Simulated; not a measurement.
# Ti₂Bi₂O₇: crystal structure

Ti₂Bi₂O₇, orthorhombic, space group Pna2₁ (No. 33), a = 7.337 Å, b = 10.364 Å and c = 7.406 Å. The picture shows the structure after relaxing cell and atoms with PBEsol.

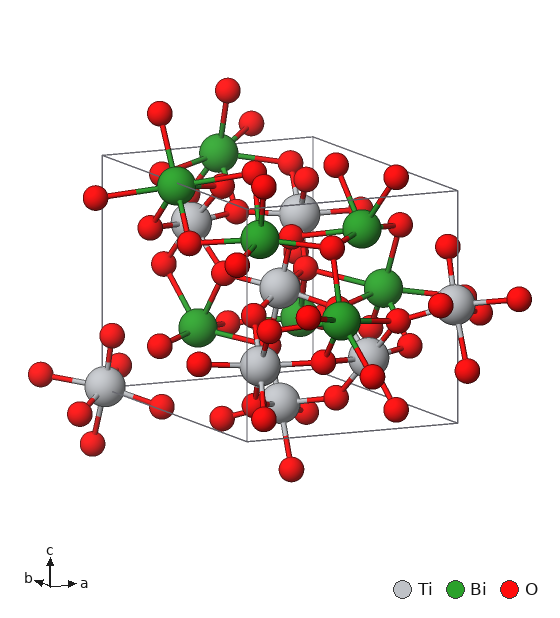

Thin lines mark the conventional cell. Atoms beyond the cell are drawn where they complete the neighbours of those inside.

Around each Ti lie six O, at the corners of a distorted octahedron, 1.86–2.15 Å away. Of the 8 Bi atoms in the cell, 4 have six O neighbours, four at 2.24–2.35 Å and two at 2.57 Å. The other 4 have five O neighbours, 2.20–2.39 Å away. The TiO₆ octahedra share corners with one another. Taken together, the bonds run through the whole crystal in three dimensions.

The conventional cell holds 4 formula units in 563.1 Å³, which makes a density of 7.38 g/cm³. The structure is taken as given: this run doesn't tell whether it is the form that the compound takes at room conditions.

Run time: 5.1 min on 4 threads of AMD EPYC 9R45 (Zen 5), shared host (cell relaxation, PBEsol, Ti2Bi2O7, 44 atoms, k-mesh 4×3×4, cutoff 420 eV).
